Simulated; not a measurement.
# Relaxation around Cd on the Zn site in ZnO

Cd on the Zn site in ZnO, a crystal with space group P6₃mc: charge state −1, in a supercell of 72 atoms whose total spin moment was set to 1 μB. The atoms were relaxed with r²SCAN.

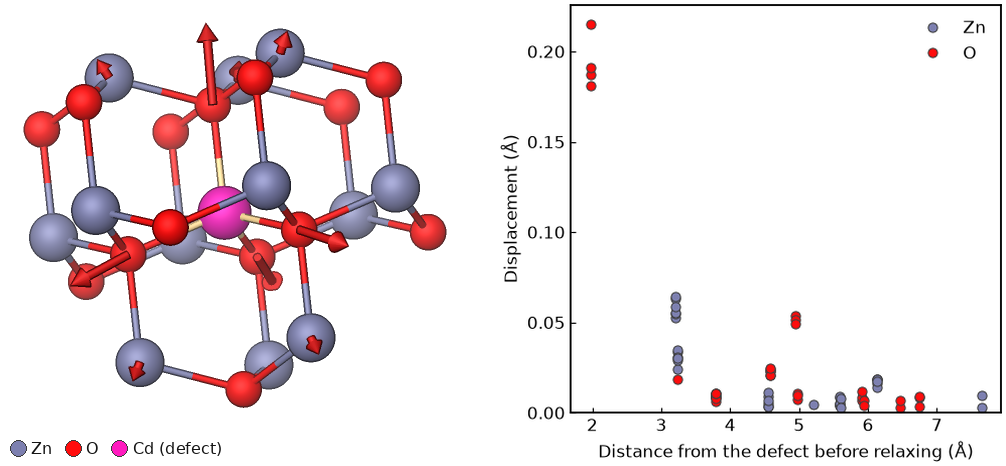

Left: the surroundings of the defect before relaxing, with arrows 7 times as long as the displacements. Right: how far each other atom moves.

The nearest neighbours of the Cd atom are four O. Their distance from it grows from 1.97 to 2.17 Å on average. The largest displacement of another atom is 0.22 Å; beyond 4.9 Å, half the shortest distance between a defect and its periodic image, no atom moves by more than 0.06 Å.

Measured cost: 7.6 min on 4 threads of Arm Neoverse V1, shared host (relaxation of atoms, r2SCAN, spin-polarised, Zn35CdO36, 72 atoms, charge -1, k-mesh 1×1×1, cutoff 500 eV).
